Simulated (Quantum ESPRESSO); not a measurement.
# How the atoms of PbF₂ vibrate

Fluorocronite (PbF₂) in the cubic space group Fm3̄m, with a = 5.811 Å. Drawn are two of the zone-centre modes. The arrows give direction and relative size of each atom's displacement. Modes computed with LDA in Quantum ESPRESSO, at the computed lattice constants.

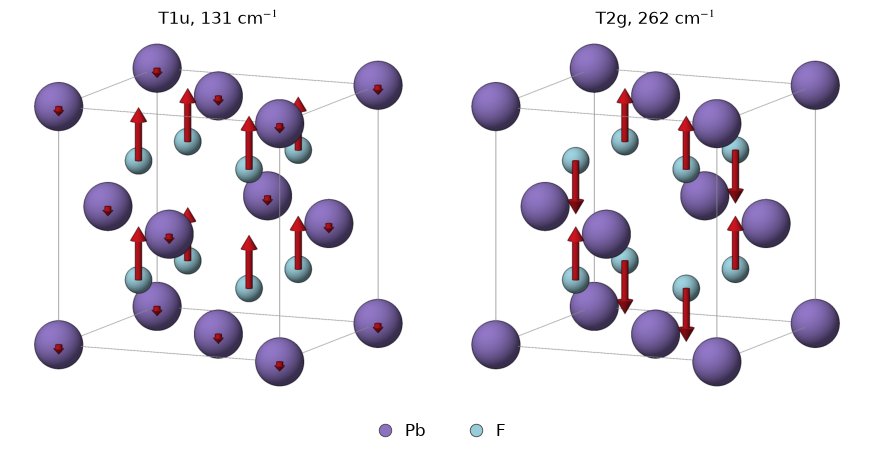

The T1u mode at 131 cm⁻¹ is threefold, so the motion can also point elsewhere; in it F has 85 % of the kinetic energy. It absorbs infrared light. The T2g mode at 262 cm⁻¹ is threefold, so the motion can also point elsewhere; in it the Pb atom stays at rest and the F atoms move. It absorbs no infrared light. For polar vibrations these are the transverse frequencies; the longitudinal partner, which the crystal's own electric field lifts, lies higher.

Measured cost of this study's runs, whether or not they are used above (LDA, PbF2, 3 atoms, k-mesh 6×6×6, cutoff 84 Ry), on shared hosts:

| program | run | hardware | wall time |
| --- | --- | --- | --- |
| Quantum ESPRESSO's pw.x | SCF | 4 MPI ranks of Intel Xeon at 2.50GHz (Skylake/Cascade Lake) | 55 s |
| Quantum ESPRESSO's ph.x | phonons by linear response | 4 MPI ranks of Intel Xeon at 2.50GHz (Skylake/Cascade Lake) | 12 min |
| Quantum ESPRESSO's dynmat.x | zone-centre modes, IR and Raman | 1 thread of Intel Xeon at 2.50GHz (Skylake/Cascade Lake) | 0.93 s |

Each time is that of one step. Some steps read the files of earlier runs, which need not all be listed here.

[This study's Quantum ESPRESSO runs used version 7.5.]
